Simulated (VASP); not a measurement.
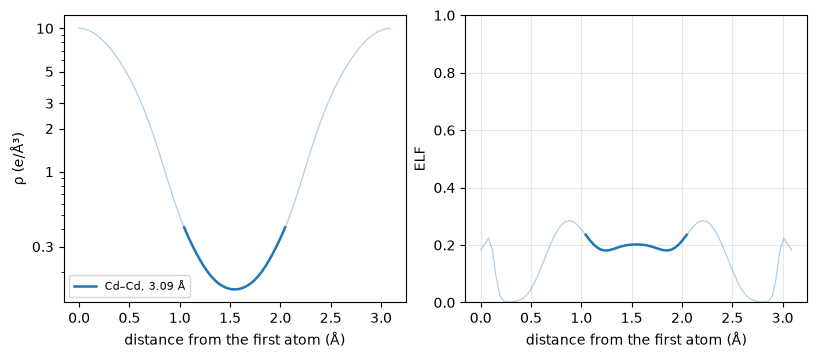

Figure. Cd. Valence electron density and ELF along straight lines between neighbouring atoms. Thin, pale parts lie inside the atomic spheres.

Space group Im-3m; a structure from a database of computed crystals, not necessarily the ambient phase.

Method: VASP, Kohn-Sham DFT of a periodic cell, TB-mBJ, VASP PAW PBE potentials, recommended.

Core electrons are frozen (PAW), and the valence fields are smoothed inside the atomic spheres.

```
Cd
1.0
     3.56864    0.00000    0.00000
     0.00000    3.56864    0.00000
     0.00000    0.00000    3.56864
Cd
2
Direct
  0.00000 0.00000 0.00000
  0.50000 0.50000 0.50000
```

**What can be read from the curves?**

Cd–Cd (3.09 Å): ρ at the midpoint is about 0.15 e/Å³; the ELF is about 0.20 at the midpoint: no localised pair shows between them.

Timing: the TB-mBJ single point behind this (2 atoms in its input) needed 46 s of wall time on one MPI rank of Intel Xeon 6975P-C (Granite Rapids). The host was shared, so the time is rough.
